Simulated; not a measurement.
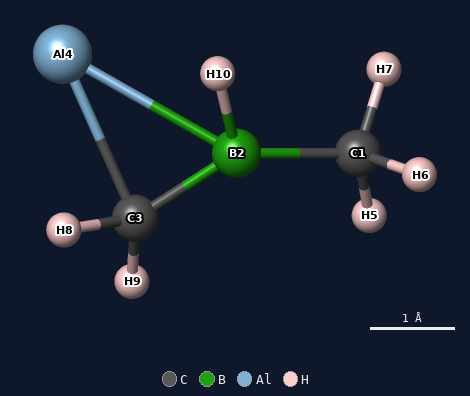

Fig. 1: The input geometry (ball-and-stick view, seen at a tilt; atoms are numbered from 1 in the order of the input). Sticks mark near contacts. Bond lengths as drawn: Al–B 2.39 Å, Al–C 2.15 Å, B–C 1.48 to 1.57 Å, B–H 1.27 Å and C–H 1.10 to 1.12 Å.

**Geometry relaxation of C₂H₆AlB**

- system: C₂H₆AlB
- method: RKS PBE0-D4/def2-TZVP

Figures and captions count atoms from 1; the log counts them from 0 in places.

### Output
```
Functional definition: PBE0
  name "PBE0"
  cite "Adamo & Barone, J. Chem. Phys. 110, 6158 (1999) doi:10.1063/1.478522"
  cite "Perdew, Burke & Ernzerhof, Phys. Rev. Lett. 77, 3865 (1996) doi:10.1103/PhysRevLett.77.3865"
  parent pbe
  parameter a = 0.25
  parameter kappa = 0.804
  parameter beta = 0.06672455060314922
  exchange = (1 - a)*pbe_x(kappa = kappa, mu = beta*pi^2/3) + a*exact_x
  correlation = pbe_c(beta = beta)
1072 factors; their error is unknown
mean field evaluation 1: about -9426.6657 eV, gradient 6.9e1 eV
mean field evaluation 2: about -9404.1660 eV, gradient 1.0e2 eV
mean field evaluation 4: about -9438.5489 eV, gradient 7.1e0 eV
mean field evaluation 8: about -9438.6714 eV, gradient 1.4e-1 eV
mean field evaluation 16: about -9438.6746 eV, gradient 1.4e-4 eV
mean field -9438.67464995 eV, -346.8648956221 hartree, gradient 2.1e-5 eV, S^2 0.000000; 0 other end points of the search recorded, 0 dependent functions left out
the calculation of the forces begins
reference -9438.67468165 eV, -346.8648967871 hartree; 18, 18 occupied and 148, 148 virtual orbitals, 1072 factors
relax step   1: F+E_penalty+E_count = -9438.83579611 eV  Δ(F+E_penalty+E_count) = +0.000e0 eV  max|allowed force component| = 5.361e-1 eV/Å  Δτ_max = 0.0000 Å  (28 SCF iters, accepted)
these checks for a lower state are left out or cut short: starts, cluster_reference, orbital_swaps, neighbouring_geometries, increment
1072 factors; their error is unknown
mean field -9438.70628148 eV, -346.8660580594 hartree, gradient 1.7e-5 eV, S^2 0.000000; 0 other end points of the search recorded, 0 dependent functions left out
the calculation of the forces begins
reference -9438.70631297 eV, -346.8660592167 hartree; 18, 18 occupied and 148, 148 virtual orbitals, 1072 factors
relax step   2: F+E_penalty+E_count = -9438.86777271 eV  Δ(F+E_penalty+E_count) = -3.198e-2 eV  max|allowed force component| = 1.496e-1 eV/Å  Δτ_max = 0.0259 Å  (32 SCF iters, accepted)
these checks for a lower state are left out or cut short: starts, cluster_reference, orbital_swaps, neighbouring_geometries, increment
1072 factors; their error is unknown
mean field evaluation 32: about -9438.7102 eV, gradient 1.6e-5 eV
mean field -9438.71018356 eV, -346.8662014582 hartree, gradient 1.6e-5 eV, S^2 0.000000; 0 other end points of the search recorded, 0 dependent functions left out
the calculation of the forces begins
reference -9438.71021492 eV, -346.8662026109 hartree; 18, 18 occupied and 148, 148 virtual orbitals, 1072 factors
relax step   3: F+E_penalty+E_count = -9438.87190411 eV  Δ(F+E_penalty+E_count) = -4.131e-3 eV  max|allowed force component| = 5.365e-2 eV/Å  Δτ_max = 0.0175 Å  (32 SCF iters, accepted)
these checks for a lower state are left out or cut short: starts, cluster_reference, orbital_swaps, neighbouring_geometries, increment
1072 factors; their error is unknown
mean field -9438.71062531 eV, -346.8662176923 hartree, gradient 1.5e-5 eV, S^2 0.000000; 0 other end points of the search recorded, 0 dependent functions left out
the calculation of the forces begins
reference -9438.71065665 eV, -346.8662188442 hartree; 18, 18 occupied and 148, 148 virtual orbitals, 1072 factors
relax step   4: F+E_penalty+E_count = -9438.87241488 eV  Δ(F+E_penalty+E_count) = -5.108e-4 eV  max|allowed force component| = 5.329e-2 eV/Å  Δτ_max = 0.0089 Å  (32 SCF iters, accepted)
these checks for a lower state are left out or cut short: starts, cluster_reference, orbital_swaps, neighbouring_geometries, increment
1072 factors; their error is unknown
mean field -9438.71109275 eV, -346.8662348704 hartree, gradient 1.5e-5 eV, S^2 0.000000; 0 other end points of the search recorded, 0 dependent functions left out
the calculation of the forces begins
reference -9438.71112407 eV, -346.8662360212 hartree; 18, 18 occupied and 148, 148 virtual orbitals, 1072 factors
relax step   5: F+E_penalty+E_count = -9438.87299988 eV  Δ(F+E_penalty+E_count) = -5.850e-4 eV  max|allowed force component| = 3.088e-2 eV/Å  Δτ_max = 0.0201 Å  (31 SCF iters, accepted)
these checks for a lower state are left out or cut short: starts, cluster_reference, orbital_swaps, neighbouring_geometries, increment
1072 factors; their error is unknown
mean field -9438.71115744 eV, -346.8662372477 hartree, gradient 1.5e-5 eV, S^2 0.000000; 0 other end points of the search recorded, 0 dependent functions left out
the calculation of the forces begins
reference -9438.71118875 eV, -346.8662383982 hartree; 18, 18 occupied and 148, 148 virtual orbitals, 1072 factors
relax step   6: F+E_penalty+E_count = -9438.87318321 eV  Δ(F+E_penalty+E_count) = -1.833e-4 eV  max|allowed force component| = 1.491e-2 eV/Å  Δτ_max = 0.0159 Å  (32 SCF iters, accepted)
these checks for a lower state are left out or cut short: starts, cluster_reference, orbital_swaps, neighbouring_geometries, increment
1072 factors; their error is unknown
mean field -9438.70987719 eV, -346.8661901996 hartree, gradient 1.5e-5 eV, S^2 0.000000; 0 other end points of the search recorded, 0 dependent functions left out
the calculation of the forces begins
reference -9438.70990847 eV, -346.8661913489 hartree; 18, 18 occupied and 148, 148 virtual orbitals, 1072 factors
relax step   7: F+E_penalty+E_count = -9438.87190829 eV  Δ(F+E_penalty+E_count) = +1.275e-3 eV  max|allowed force component| = 1.370e-1 eV/Å  Δτ_max = 0.0191 Å  (31 SCF iters, rejected (line search))
these checks for a lower state are left out or cut short: starts, cluster_reference, orbital_swaps, neighbouring_geometries, increment
1072 factors; their error is unknown
mean field evaluation 64: about -9438.7112 eV, gradient 1.1e-4 eV
mean field -9438.71115583 eV, -346.8662371886 hartree, gradient 1.5e-5 eV, S^2 0.000000; 0 other end points of the search recorded, 0 dependent functions left out
the calculation of the forces begins
reference -9438.71118713 eV, -346.8662383387 hartree; 18, 18 occupied and 148, 148 virtual orbitals, 1072 factors
relax step   8: F+E_penalty+E_count = -9438.87323567 eV  Δ(F+E_penalty+E_count) = -5.245e-5 eV  max|allowed force component| = 3.455e-3 eV/Å  Δτ_max = 0.0085 Å  (32 SCF iters, accepted)
```

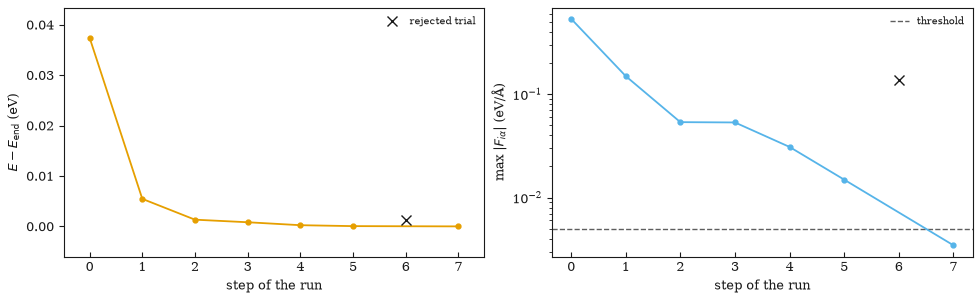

Fig. 2: Progress of the relaxation, step by step (the first geometry is step 0 here and step 1 in the log).

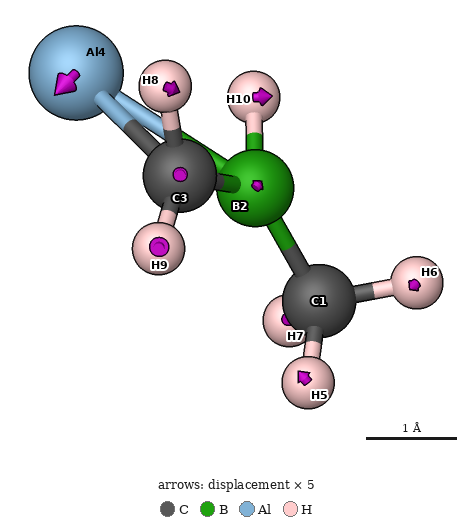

Fig. 3: The starting structure with the displacements as pink arrows, magnified 5 times (ball-and-stick view, seen at a tilt). The two geometries are laid on each other by the best rigid fit. The energy falls by 0.037 eV in 7 geometry steps. The largest force component goes from 0.54 to 0.0035 eV/Å. The line search rejected the trial step at point 6 (counted from 0) and went back. The largest move after the best rigid fit is that of Al4, 0.081 Å. Largest moves by element: Al 0.081 Å, H 0.054 Å, C 0.031 Å, B 0.026 Å. Distances before and after: C3–Al4 2.155 → 2.110 Å, B2–H10 1.272 → 1.245 Å, C3–H9 1.103 → 1.086 Å, C1–H6 1.114 → 1.097 Å. Among the angles that change: Al4–B2–H10 60.6° → 64.1°, Al4–C3–H9 133.9° → 131.2°, B2–C3–Al4 79.8° → 82.3°. (Atoms are counted from 1 in the order of the input.)

```
1072 factors; their error is unknown
mean field -9438.71115583 eV, -346.8662371886 hartree, gradient 5.6e-5 eV, S^2 0.000000; 1 other end points of the search recorded, 0 dependent functions left out
the calculation of the forces begins
reference -9438.71118713 eV, -346.8662383387 hartree; 18, 18 occupied and 148, 148 virtual orbitals, 1072 factors
Total energy: -9438.87326696 eV, -346.8721946627 hartree
Atom 0 at    -0.579253     0.022300    -1.533512 Å, force    -0.001421     0.001442     0.000140 eV/Å
Atom 1 at     0.192530     0.223526    -0.186469 Å, force     0.000919    -0.003455     0.002036 eV/Å
Atom 2 at     1.118680    -0.689886     0.505435 Å, force    -0.001669    -0.000175    -0.002851 eV/Å
Atom 3 at    -0.064214    -0.169511     2.173170 Å, force    -0.000229    -0.000351     0.000684 eV/Å
Atom 4 at    -0.330599    -0.914324    -2.037139 Å, force    -0.000499     0.001031     0.000246 eV/Å
Atom 5 at    -0.331537     0.842686    -2.217828 Å, force     0.000763    -0.001165    -0.000188 eV/Å
Atom 6 at    -1.665420     0.072836    -1.399633 Å, force     0.002946     0.000646     0.000943 eV/Å
Atom 7 at     1.854694    -0.305469     1.238614 Å, force    -0.000783     0.003057    -0.000790 eV/Å
Atom 8 at     1.429839    -1.657391     0.123257 Å, force    -0.000381     0.000518     0.000601 eV/Å
Atom 9 at    -0.171415     1.203248     0.490906 Å, force     0.000352    -0.001547    -0.000821 eV/Å
Dipole moment:     0.043700    -0.098565    -0.038740 e Å
```

### Trajectory as extended XYZ (Å, eV, eV/Å), 8 frames, from step=1 to step=8
```
10
Properties=species:S:1:pos:R:3:forces:R:3 step=1 energy=-9438.83580
C    -0.5900    0.0240   -1.5418   -0.1293   0.0250  -0.2876
B     0.1925    0.1979   -0.1866    0.0755  -0.1030   0.2060
C     1.1443   -0.7072    0.5015   -0.0012   0.0544   0.0022
Al   -0.0697   -0.0891    2.1709    0.0967  -0.0835  -0.1299
H    -0.3389   -0.9161   -2.0732   -0.1336   0.4539   0.2593
H    -0.3328    0.8694   -2.2196   -0.1204  -0.4087   0.3129
H    -1.6925    0.0792   -1.4075    0.5361  -0.0453  -0.0597
H     1.8628   -0.3228    1.2733   -0.2654  -0.1608  -0.3194
H     1.4750   -1.6870    0.1179   -0.1880   0.5261   0.2150
H    -0.1974    1.1797    0.5218    0.1294  -0.2581  -0.1990
10
Properties=species:S:1:pos:R:3:forces:R:3 step=2 energy=-9438.86777
C    -0.5847    0.0239   -1.5370   -0.0425  -0.0030  -0.0945
B     0.1917    0.1979   -0.1863    0.0030   0.0452   0.0715
C     1.1334   -0.7009    0.5006    0.0099   0.0151   0.0566
Al   -0.0693   -0.1038    2.1656    0.0634  -0.0523  -0.0702
H    -0.3350   -0.9058   -2.0621   -0.0334   0.1207   0.0763
H    -0.3341    0.8598   -2.2092   -0.0333  -0.1189   0.1014
H    -1.6752    0.0719   -1.4034    0.1496  -0.0083  -0.0129
H     1.8570   -0.3178    1.2530   -0.1019  -0.0500  -0.0930
H     1.4550   -1.6714    0.1233   -0.0508   0.1316   0.0549
H    -0.1855    1.1743    0.5122    0.0360  -0.0801  -0.0901
10
Properties=species:S:1:pos:R:3:forces:R:3 step=3 energy=-9438.87190
C    -0.5823    0.0234   -1.5336    0.0193  -0.0170  -0.0102
B     0.1947    0.2052   -0.1879   -0.0362   0.0537   0.0260
C     1.1286   -0.6963    0.4995   -0.0181  -0.0053   0.0216
Al   -0.0658   -0.1194    2.1583    0.0113  -0.0236  -0.0067
H    -0.3325   -0.9043   -2.0520    0.0030  -0.0146  -0.0063
H    -0.3363    0.8534   -2.2058    0.0014   0.0141  -0.0140
H    -1.6676    0.0687   -1.3974   -0.0145   0.0033   0.0087
H     1.8478   -0.3195    1.2517    0.0230   0.0108   0.0068
H     1.4466   -1.6627    0.1225    0.0003  -0.0172  -0.0048
H    -0.1799    1.1795    0.5015    0.0105  -0.0042  -0.0212
10
Properties=species:S:1:pos:R:3:forces:R:3 step=4 energy=-9438.87241
C    -0.5811    0.0231   -1.5336    0.0082  -0.0152   0.0031
B     0.1922    0.2082   -0.1859   -0.0078   0.0533  -0.0211
C     1.1253   -0.6952    0.5013    0.0049  -0.0179   0.0159
Al   -0.0643   -0.1281    2.1598    0.0031  -0.0152   0.0208
H    -0.3299   -0.9056   -2.0496    0.0022  -0.0114  -0.0044
H    -0.3356    0.8524   -2.2072    0.0020   0.0100  -0.0071
H    -1.6666    0.0677   -1.3978   -0.0168   0.0027   0.0008
H     1.8508   -0.3170    1.2473    0.0055   0.0095   0.0077
H     1.4410   -1.6620    0.1231   -0.0010  -0.0145  -0.0069
H    -0.1784    1.1845    0.4993   -0.0003  -0.0012  -0.0088
10
Properties=species:S:1:pos:R:3:forces:R:3 step=5 energy=-9438.87300
C    -0.5793    0.0226   -1.5338    0.0025  -0.0010   0.0052
B     0.1923    0.2173   -0.1857   -0.0125   0.0172  -0.0305
C     1.1202   -0.6925    0.5037    0.0309  -0.0229   0.0093
Al   -0.0611   -0.1469    2.1662   -0.0089  -0.0040   0.0228
H    -0.3271   -0.9096   -2.0438   -0.0009   0.0013   0.0004
H    -0.3353    0.8488   -2.2125   -0.0012  -0.0031   0.0003
H    -1.6653    0.0673   -1.3977   -0.0007   0.0011  -0.0037
H     1.8524   -0.3141    1.2442   -0.0058   0.0055  -0.0062
H     1.4328   -1.6595    0.1218   -0.0031  -0.0016  -0.0010
H    -0.1762    1.1946    0.4944   -0.0003   0.0076   0.0034
10
Properties=species:S:1:pos:R:3:forces:R:3 step=6 energy=-9438.87318
C    -0.5788    0.0224   -1.5338   -0.0028  -0.0004   0.0096
B     0.1916    0.2215   -0.1856    0.0014   0.0094  -0.0149
C     1.1184   -0.6909    0.5050    0.0109  -0.0046   0.0111
Al   -0.0628   -0.1611    2.1731    0.0027  -0.0034  -0.0030
H    -0.3281   -0.9125   -2.0394    0.0003  -0.0027  -0.0020
H    -0.3332    0.8449   -2.2161    0.0023   0.0015  -0.0009
H    -1.6648    0.0699   -1.3991   -0.0034   0.0005  -0.0025
H     1.8545   -0.3098    1.2399   -0.0074   0.0064  -0.0020
H     1.4300   -1.6576    0.1214   -0.0034  -0.0055  -0.0002
H    -0.1735    1.2013    0.4914   -0.0006  -0.0012   0.0048
10
Properties=species:S:1:pos:R:3:forces:R:3 step=7 energy=-9438.87191 accepted=F
C    -0.5815    0.0226   -1.5330   -0.0051   0.0020  -0.0459
B     0.1938    0.2249   -0.1904    0.0500  -0.1069   0.0812
C     1.1245   -0.6882    0.4994   -0.1370   0.0702   0.0220
Al   -0.0604   -0.1675    2.1684   -0.0087   0.0041  -0.0032
H    -0.3272   -0.9098   -2.0419    0.0028   0.0047   0.0041
H    -0.3353    0.8481   -2.2115   -0.0068   0.0015  -0.0230
H    -1.6683    0.0666   -1.4034    0.0048   0.0098   0.0199
H     1.8525   -0.3036    1.2379    0.0557   0.0155   0.0197
H     1.4243   -1.6652    0.1380    0.0414  -0.0319  -0.0627
H    -0.1691    1.2001    0.4932    0.0029   0.0310  -0.0120
10
Properties=species:S:1:pos:R:3:forces:R:3 step=8 energy=-9438.87324
C    -0.5793    0.0223   -1.5335   -0.0014   0.0014   0.0001
B     0.1925    0.2235   -0.1865    0.0009  -0.0035   0.0020
C     1.1187   -0.6899    0.5054   -0.0017  -0.0002  -0.0029
Al   -0.0642   -0.1695    2.1732   -0.0002  -0.0004   0.0007
H    -0.3306   -0.9143   -2.0371   -0.0005   0.0010   0.0002
H    -0.3315    0.8427   -2.2178    0.0008  -0.0012  -0.0002
H    -1.6654    0.0728   -1.3996    0.0029   0.0006   0.0009
H     1.8547   -0.3055    1.2386   -0.0008   0.0031  -0.0008
H     1.4298   -1.6574    0.1233   -0.0004   0.0005   0.0006
H    -0.1714    1.2032    0.4909    0.0004  -0.0015  -0.0008
```

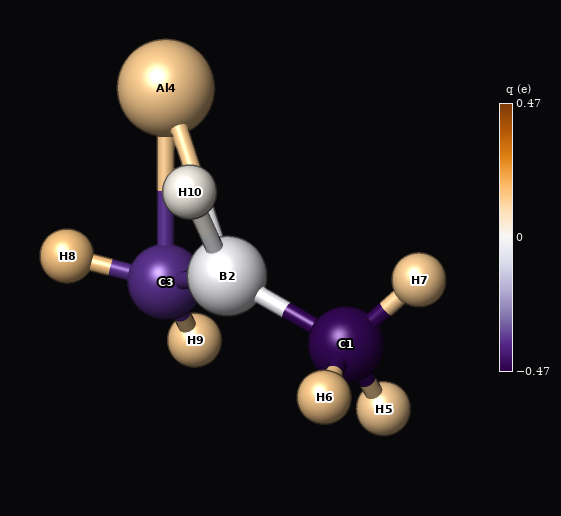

Fig. 4: Mulliken charges, as the colour of each atom (ball-and-stick view, seen at a tilt; atoms are numbered from 1 in the order of the input). By element: C −0.45 to −0.36, B −0.03, Al +0.13 and H +0.02 to +0.15 e.

This output came from the following input.

### The input
```yaml
crystal:
  periodic: [false, false, false]
  atoms:
    - {symbol: C, position_ang: [-0.589988, 0.024043, -1.541831]}
    - {symbol: B, position_ang: [0.192545, 0.197930, -0.186595]}
    - {symbol: C, position_ang: [1.144292, -0.707219, 0.501536]}
    - {symbol: Al, position_ang: [-0.069671, -0.089113, 2.170927]}
    - {symbol: H, position_ang: [-0.338894, -0.916110, -2.073175]}
    - {symbol: H, position_ang: [-0.332798, 0.869409, -2.219575]}
    - {symbol: H, position_ang: [-1.692533, 0.079183, -1.407523]}
    - {symbol: H, position_ang: [1.862764, -0.322808, 1.273349]}
    - {symbol: H, position_ang: [1.474982, -1.687033, 0.117883]}
    - {symbol: H, position_ang: [-0.197394, 1.179735, 0.521805]}
basis:
  gaussian: {orbitals: def2-TZVP}
hamiltonian: {xc: pbe0, dispersion: d4}
relax: {f_tol: 0.005, max_steps: 200}
```

Launch command:
```bash
dft run in.yaml --threads 2 --pin off --events-out ev --progress --plain --max-ram 4352MiB
```

### Results in brief

| quantity | value |
| --- | --- |
| outcome | converged |
| total energy | −9438.8733 eV |
| mean-field energy | −9438.7112 eV |
| dispersion energy | −0.1621 eV |
| SCF solution under orbital rotations | stable |
| largest force (length of the vector) at the end | 0.004 eV/Å |
| dipole moment | 0.55 D |
| hardware | 2 threads of Arm Neoverse V1, 23 GiB of memory available, shared host |
| wall time | 35 s (CPU time 67 s) |
| peak memory | 0.36 GiB |
